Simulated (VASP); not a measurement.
# GW on CaF2 (Fluorite)

Aim: the quasiparticle gap of CaF2 (Fluorite), and what it costs to get it. The cell is of the fluorite type, one of the forms listed for this formula. The start is a cell from a database of measured crystal structures.

Calculated with VASP 6.6.1; PBE; plane waves and PAW (Ca_sv_GW, F_GW), in the first sound run; inputs show where later runs differ.

## (1) The structure

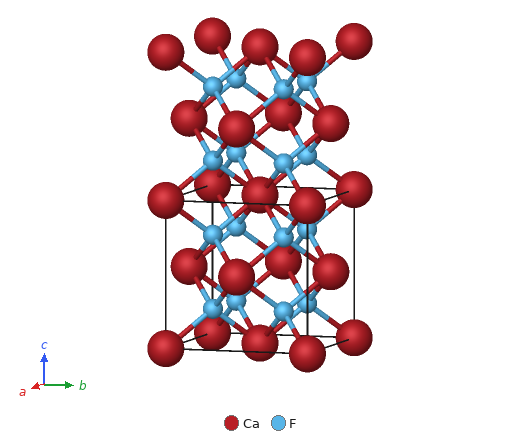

Start, viewed slightly off an axis; calcium red, fluorine blue. 1×1×2 cells are drawn. This picture shows the conventional cell, with its axes. Some periodic images of atoms are drawn too.

## (2) Ground state

The orbitals come from a self-consistent PBE run with a tight EDIFF and a narrow smearing. KPOINTS_OPT adds the bands along a path, which shows whether the mesh holds the band edges.

INCAR

```
SYSTEM = CaF2
PREC = Accurate
ENCUT = 520
EDIFF = 1E-08
NELM = 100
ISMEAR = 0
SIGMA = 0.01
LREAL = .FALSE.
ALGO = Normal
GGA = PE
NBANDS = 18
LORBIT = 11
LWAVE = .TRUE.
LCHARG = .FALSE.
KPAR = 8
```

POSCAR

```
CaF2
1.0
    0.0000000000      2.7310000000      2.7310000000
    2.7310000000      0.0000000000      2.7310000000
    2.7310000000      2.7310000000      0.0000000000
Ca F
1 2
Direct
    0.0000000000      0.0000000000      0.0000000000
    0.7500000000      0.7500000000      0.7500000000
    0.2500000000      0.2500000000      0.2500000000
```

KPOINTS

```
Automatic mesh
0
Gamma
4 4 4
0 0 0
```

KPOINTS_OPT

```
Line mode
12
Line-mode
Reciprocal
  0.00000000   0.00000000   0.00000000 GAMMA
  0.50000000   0.00000000   0.50000000 X

  0.50000000   0.00000000   0.50000000 X
  0.50000000   0.25000000   0.75000000 W

  0.50000000   0.25000000   0.75000000 W
  0.37500000   0.37500000   0.75000000 K

  0.37500000   0.37500000   0.75000000 K
  0.00000000   0.00000000   0.00000000 GAMMA

  0.00000000   0.00000000   0.00000000 GAMMA
  0.50000000   0.50000000   0.50000000 L

  0.50000000   0.50000000   0.50000000 L
  0.62500000   0.25000000   0.62500000 U

  0.62500000   0.25000000   0.62500000 U
  0.50000000   0.25000000   0.75000000 W

  0.50000000   0.25000000   0.75000000 W
  0.50000000   0.50000000   0.50000000 L

  0.50000000   0.50000000   0.50000000 L
  0.37500000   0.37500000   0.75000000 K

  0.62500000   0.25000000   0.62500000 U
  0.50000000   0.00000000   0.50000000 X
```

PAW data sets: Ca_sv_GW and F_GW (PBE family, release 64).

Command:

```
$ mpirun -np 8 vasp_std
```

What it wrote:

```text
[banner, memory and clock lines left out]
running    8 mpi-ranks, on    1 nodes
 distrk:  each k-point on    1 cores,    8 groups
 distr:  one band on    1 cores,    1 groups

 POSCAR found type information on POSCAR CaF
 POSCAR found :  2 types and       3 ions
|                                                                             |
|           W    W    AA    RRRRR   N    N  II  N    N   GGGG   !!!           |
|           W    W   A  A   R    R  NN   N  II  NN   N  G    G  !!!           |
|           W    W  A    A  R    R  N N  N  II  N N  N  G       !!!           |
|           W WW W  AAAAAA  RRRRR   N  N N  II  N  N N  G  GGG   !            |
|           WW  WW  A    A  R   R   N   NN  II  N   NN  G    G                |
|           W    W  A    A  R    R  N    N  II  N    N   GGGG   !!!           |
|                                                                             |
|     For optimal performance we recommend to set                             |
|       NCORE = 2 up to number-of-cores-per-socket                            |
|     NCORE specifies how many cores store one orbital (NPAR=cpu/NCORE).      |
|     This setting can greatly improve the performance of VASP for DFT.       |
|     The default, NCORE=1 might be grossly inefficient on modern             |
|     multi-core architectures or massively parallel machines. Do your        |
|     Unfortunately you need to use the default for GW and RPA                |
|     calculations (for HF NCORE is supported but not extensively tested      |
|     yet).                                                                   |
|                                                                             |

 LDA part: xc-table for (Slater+PW92), standard interpolation
 POSCAR, INCAR and KPOINTS ok, starting setup
 FFT: planning ... GRIDC
 FFT: planning ... GRID_SOFT
 FFT: planning ... GRID
 WAVECAR not read
 entering main loop
       N       E                     dE             d eps       ncg     rms          rms(c)
DAV:   1     0.327876075108E+03    0.32788E+03   -0.12336E+04   288   0.135E+03
DAV:   2     0.458605936773E+01   -0.32329E+03   -0.31167E+03   384   0.506E+02
DAV:   3    -0.247821981821E+02   -0.29368E+02   -0.28987E+02   424   0.167E+02
DAV:   4    -0.255463145876E+02   -0.76412E+00   -0.76232E+00   472   0.283E+01
DAV:   5    -0.255573964376E+02   -0.11082E-01   -0.11078E-01   438   0.264E+00    0.108E+01
DAV:   6    -0.225041174265E+02    0.30533E+01   -0.10595E+01   470   0.269E+01    0.914E+00
DAV:   7    -0.223567298682E+02    0.14739E+00   -0.26858E-01   464   0.503E+00    0.457E+00
DAV:   8    -0.223004761731E+02    0.56254E-01   -0.11767E-01   492   0.397E+00    0.137E+00
DAV:   9    -0.223023359885E+02   -0.18598E-02   -0.90647E-03   456   0.981E-01    0.317E-01
DAV:  10    -0.223029170946E+02   -0.58111E-03   -0.29305E-03   360   0.723E-01    0.429E-02
DAV:  11    -0.223030594286E+02   -0.14233E-03   -0.16547E-04   372   0.150E-01    0.303E-02
DAV:  12    -0.223030634887E+02   -0.40601E-05   -0.20904E-05   350   0.424E-02    0.511E-03
DAV:  13    -0.223030652833E+02   -0.17947E-05   -0.39715E-06   450   0.182E-02    0.280E-03
DAV:  14    -0.223030652926E+02   -0.93082E-08   -0.59344E-07   324   0.708E-03    0.156E-03
DAV:  15    -0.223030653185E+02   -0.25905E-07   -0.40124E-08   368   0.213E-03    0.318E-04
DAV:  16    -0.223030653171E+02    0.14256E-08   -0.34121E-09   270   0.765E-04
   1 F= -.22303065E+02 E0= -.22303065E+02  d E =-.111428-124
 Start KPOINTS_OPT (optional k-point list driver)
k-point batch [1-8\120]
       N       E                     dE             ncg
DAV:   1     0.775014198431E+03   -0.12892E+04      288
DAV:   2    -0.163324206383E+04   -0.24083E+04      360
DAV:   3    -0.193142056928E+04   -0.29818E+03      464
DAV:   4    -0.193976982494E+04   -0.83493E+01      440
DAV:   5    -0.193980092953E+04   -0.31105E-01      382
DAV:   6    -0.193980153086E+04   -0.60133E-03      448
DAV:   7    -0.193980153645E+04   -0.55816E-05      352
DAV:   8    -0.193980153652E+04   -0.77490E-07      416
DAV:   9    -0.193980153652E+04   -0.11598E-08      292
[...]
k-point batch [113-120\120]
       N       E                     dE             ncg
DAV:   1     0.704905149264E+03   -0.69816E+04      288
DAV:   2    -0.159945844855E+04   -0.23044E+04      356
DAV:   3    -0.192641751097E+04   -0.32696E+03      434
DAV:   4    -0.193561525769E+04   -0.91977E+01      432
DAV:   5    -0.193567547398E+04   -0.60216E-01      448
DAV:   6    -0.193567656686E+04   -0.10929E-02      424
DAV:   7    -0.193567657792E+04   -0.11061E-04      456
DAV:   8    -0.193567657814E+04   -0.21594E-06      384
DAV:   9    -0.193567657814E+04   -0.20420E-08      376
 writing wavefunctions
```

Elapsed: 7 s, on 8 MPI ranks of Intel Xeon 6975P-C (Granite Rapids), shared host; peak memory 1.4 GiB.

The logs omit lines about the potential files and the build; timing stands in the text.

From OUTCAR (step 2):

```text
ion  position               nearest neighbor table
   1  0.000  0.000  0.000-   2 2.37   2 2.37   2 2.37   2 2.37   3 2.37   3 2.37   3 2.37   3 2.37

  LATTYP: Found a face centered cubic cell.
 ALAT       =     5.4620000000

 Subroutine GETGRP returns: Found 48 space group operations
 (whereof 48 operations were pure point group operations)

The static configuration has the point symmetry O_h .

 Found      8 irreducible k-points:

   k-points           NKPTS =      8   k-points in BZ     NKDIM =      8   number of bands    NBANDS=     18

   dimension x,y,z NGX =    30 NGY =   30 NGZ =   30
   dimension x,y,z NGXF=    60 NGYF=   60 NGZF=   60

   ENCUT  =  520.0 eV  38.22 Ry    6.18 a.u.   7.18  7.18  7.18*2*pi/ulx,y,z

   NELECT =      24.0000    total number of electrons

 k-points in reciprocal lattice and weights: Automatic mesh
   0.00000000  0.00000000  0.00000000       0.016
   0.25000000  0.00000000  0.00000000       0.125
   0.50000000  0.00000000  0.00000000       0.062
   0.25000000  0.25000000  0.00000000       0.094
   0.50000000  0.25000000  0.00000000       0.375
  -0.25000000  0.25000000  0.00000000       0.188
   0.50000000  0.50000000  0.00000000       0.047
  -0.25000000  0.50000000  0.25000000       0.094

 average (electrostatic) potential at core
       1 -94.3764       2-110.5075       3-110.5075

 E-fermi :   1.1579

 k-point     1 :       0.0000    0.0000    0.0000
  band No.  band energies     occupation
    ...
      8      -1.1117      2.00000
      9      -1.1117      2.00000
     10       0.7390      2.00000
     11       0.7390      2.00000
     12       0.7390      2.00000
     13       8.2874      0.00000
     14      10.1642      0.00000
     15      10.1642      0.00000
     16      12.2203      0.00000
     17      12.2203      0.00000
    ...

 k-point     2 :       0.2500    0.0000    0.0000
  band No.  band energies     occupation
    ...
      8      -0.8579      2.00000
      9      -0.6868      2.00000
     10       0.1797      2.00000
     11       0.4831      2.00000
     12       0.4831      2.00000
     13       9.5872      0.00000
     14      10.2742      0.00000
     15      10.2742      0.00000
     16      11.8354      0.00000
     17      12.0845      0.00000
    ...

 k-point     3 :       0.5000    0.0000    0.0000
  band No.  band energies     occupation
    ...
      8      -0.5148      2.00000
      9      -0.2939      2.00000
     10      -0.2481      2.00000
     11       0.1537      2.00000
     12       0.1537      2.00000
     13      10.3796      0.00000
     14      10.3796      0.00000
     15      10.7431      0.00000
     16      11.7249      0.00000
     17      11.9493      0.00000
    ...

  Total       -0.3095718     -0.3095718     -0.3095718      0.0000000     -0.0000000      0.0000000
  in kB      -12.1752206    -12.1752206    -12.1752206      0.0000000     -0.0000000      0.0000000
  external PRESSURE =     -12.1752206 kB  Pullay stress =       0.0000000 kB

  energy-cutoff  :      520.00
  volume of cell :       40.74
      direct lattice vectors                 reciprocal lattice vectors
     0.000000000  2.731000000  2.731000000    -0.183083120  0.183083120  0.183083120
     2.731000000  0.000000000  2.731000000     0.183083120 -0.183083120  0.183083120
     2.731000000  2.731000000  0.000000000     0.183083120  0.183083120 -0.183083120

 POSITION                                       TOTAL-FORCE (eV/Angst)
 -----------------------------------------------------------------------------------
      0.00000      0.00000      0.00000        -0.000000     -0.000000     -0.000000
      4.09650      4.09650      4.09650        -0.000000     -0.000000     -0.000000
      1.36550      1.36550      1.36550         0.000000      0.000000      0.000000
 -----------------------------------------------------------------------------------
    total drift:                                0.000000     -0.000000      0.000000

  FREE ENERGIE OF THE ION-ELECTRON SYSTEM (eV)
  ---------------------------------------------------
  free  energy   TOTEN  =       -22.3030653171 eV

  energy  without entropy=      -22.3030653171  energy(sigma->0) =      -22.30306532

 total charge
# of ion       s       p       d       tot
------------------------------------------
    1        2.128   5.933   0.238   8.299
    2        1.685   4.179   0.000   5.864
    3        1.685   4.179   0.000   5.864
--------------------------------------------------
tot          5.498  14.290   0.238  20.027

[... 3 further parts left out ...]
```

This step gave:

- free energy (TOTEN): -22.30 eV
- Fermi energy: 1.158 eV
- pressure: -1.218 GPa
- least gap on mesh and path: 7.297 eV
- least direct gap on mesh and path: 7.548 eV

The highest empty bands on the path are converged less tightly, to about 0.1 eV. The electronic bands at the labelled points (eV, zero at the valence-band top; v1 is the highest filled band, c1 the lowest empty one):

```
    point     v4     v3     v2     v1    c1    c2     c3     c4
        Γ  -2.10  -0.25  -0.25  -0.25  7.30  9.17   9.17  11.23
        X  -1.65  -0.36  -0.36   0.00  8.13  9.52  10.09  10.87
        W  -1.04  -1.04  -0.27  -0.09  8.45  9.75   9.94   9.94
        K  -1.51  -0.64  -0.44  -0.10  8.38  9.71   9.82  10.34
        Γ  -2.10  -0.25  -0.25  -0.25  7.30  9.17   9.17  11.23
        L  -1.28  -1.24  -0.84  -0.84  9.39  9.39   9.75  10.73
        U  -1.51  -0.64  -0.44  -0.10  8.38  9.71   9.82  10.34
        W  -1.04  -1.04  -0.27  -0.09  8.45  9.75   9.94   9.94
        L  -1.28  -1.24  -0.84  -0.84  9.39  9.39   9.75  10.73
        K  -1.51  -0.64  -0.44  -0.10  8.38  9.71   9.82  10.34
jump to U  -1.51  -0.64  -0.44  -0.10  8.38  9.71   9.82  10.34
        X  -1.65  -0.36  -0.36   0.00  8.13  9.52  10.09  10.87
```

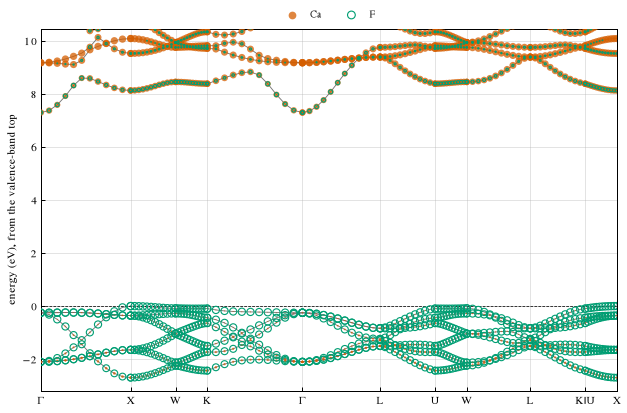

Electronic bands along the path; dots are coloured as in the legend, and their area grows with the weight.

The cell has a gap of 7.30 eV on mesh and path.

## (3) Empty bands, functional PBE

ALGO = Exact makes the empty bands from the converged ground state in one step. LOPTICS writes the k-derivatives of the orbitals (WAVEDER), which give the long-wavelength limit of the screening.

INCAR

```
SYSTEM = CaF2
PREC = Accurate
ENCUT = 520
ISMEAR = 0
SIGMA = 0.01
LREAL = .FALSE.
GGA = PE
NBANDS = 264
ALGO = Exact
NELM = 1
LWAVE = .TRUE.
LCHARG = .FALSE.
LOPTICS = .TRUE.
NEDOS = 1000
CSHIFT = 0.1
```

POSCAR is that of step 2.

KPOINTS is that of step 2.

Command:

```
$ mpirun -np 8 vasp_std
```

What it wrote:

```text
[banner, memory and clock lines left out]
running    8 mpi-ranks, on    1 nodes
 distrk:  each k-point on    8 cores,    1 groups
 distr:  one band on    1 cores,    8 groups

 POSCAR found type information on POSCAR CaF
 POSCAR found :  2 types and       3 ions
 [... a notice as in an earlier step ...]

 LDA part: xc-table for (Slater+PW92), standard interpolation
 found WAVECAR, reading the header
  number of bands has changed, file:    18 present:   264
  trying to continue reading WAVECAR, but it might fail
 POSCAR, INCAR and KPOINTS ok, starting setup
 FFT: planning ... GRIDC
 FFT: planning ... GRID_SOFT
 FFT: planning ... GRID
 reading WAVECAR
 random initialization beyond band           18
 the WAVECAR file was read successfully
 initial charge from wavefunction
 entering main loop
       N       E                     dE             d eps       ncg     rms          rms(c)
DIA:   1    -0.223030653163E+02   -0.22303E+02    0.00000E+00     0   0.000E+00
   1 F= -.22303065E+02 E0= -.22303065E+02  d E =0.000000E+00
 writing wavefunctions
 optical routines
 imaginary and real dielectric function
 recalculating local potential from charge density
 direction            1
 direction            2
 direction            3
```

Run time: 4.2 s. Hardware: 8 MPI ranks; peak memory 1.2 GiB; 28 s of CPU time.

OUTCAR, selected parts (step 3):

```text
The static configuration has the point symmetry O_h .

 Found      8 irreducible k-points:

   k-points           NKPTS =      8   k-points in BZ     NKDIM =      8   number of bands    NBANDS=    264

   NELECT =      24.0000    total number of electrons

 E-fermi :   1.2102

 k-point     2 :       0.2500    0.0000    0.0000
  band No.  band energies     occupation
    ...
      8      -0.8580      2.00000
      9      -0.6868      2.00000
     10       0.1797      2.00000
     11       0.4831      2.00000
     12       0.4831      2.00000
     13       9.5872      0.00000
     14      10.2742      0.00000
     15      10.2742      0.00000
     16      11.8355      0.00000
     17      12.0845      0.00000
    ...

 k-point     4 :       0.2500    0.2500    0.0000
  band No.  band energies     occupation
    ...
      8      -0.9302      2.00000
      9      -0.6203      2.00000
     10      -0.1492      2.00000
     11       0.7379      2.00000
     12       0.7379      2.00000
     13       9.6063      0.00000
     14      10.4733      0.00000
     15      10.5882      0.00000
     16      11.4883      0.00000
     17      12.0158      0.00000
    ...

  Total       -0.3092597     -0.3092597     -0.3092597     -0.0000000      0.0000000     -0.0000000
  in kB      -12.1629456    -12.1629456    -12.1629456     -0.0000000      0.0000000     -0.0000000
  external PRESSURE =     -12.1629456 kB  Pullay stress =       0.0000000 kB

 POSITION                                       TOTAL-FORCE (eV/Angst)
 -----------------------------------------------------------------------------------
      0.00000      0.00000      0.00000        -0.000000      0.000000     -0.000000
      4.09650      4.09650      4.09650         0.000000     -0.000000      0.000000
      1.36550      1.36550      1.36550         0.000000     -0.000000      0.000000
 -----------------------------------------------------------------------------------
    total drift:                                0.000000     -0.000000      0.000000

  FREE ENERGIE OF THE ION-ELECTRON SYSTEM (eV)
  ---------------------------------------------------
  free  energy   TOTEN  =       -22.3030653163 eV

  energy  without entropy=      -22.3030653163  energy(sigma->0) =      -22.30306532

 plasma frequency squared (from intraband transitions) (eV^2)
  --------------------------------------------------------------------------------------
       0.000       0.000       0.000
       0.000       0.000       0.000
       0.000       0.000       0.000

[... 9 parts as in an earlier step ...]

[... 3 further parts left out ...]
```

WAVECAR now holds 264 bands for 24 electrons. Its independent-particle dielectric tensor has xx, yy, zz = 2.4, 2.4, 2.4 on this mesh, which isn't tested for convergence in mesh or bands and lacks local fields.

(Part 1 of 5 ends here.)

[Lines on the potential files, build, host, timing and source positions are cut from VASP's logs without a mark.]

[Logs are printed without paths, hosts, clocks, repeated set-up lines and the standing remarks that a program may print on its own settings, such as how far it seeks lower states.]

[Hosts, paths, dates, database ids (printed as entryN), source tags and the programs' standing remarks are cut or masked in the printed files.]

[Pressures printed for these runs are not shown converged in the cutoff: they can be off by several GPa and have the wrong sign.]

[In band tables of VASP the shares of atoms and orbitals are scaled to a sum of 1 inside the atoms' spheres.]
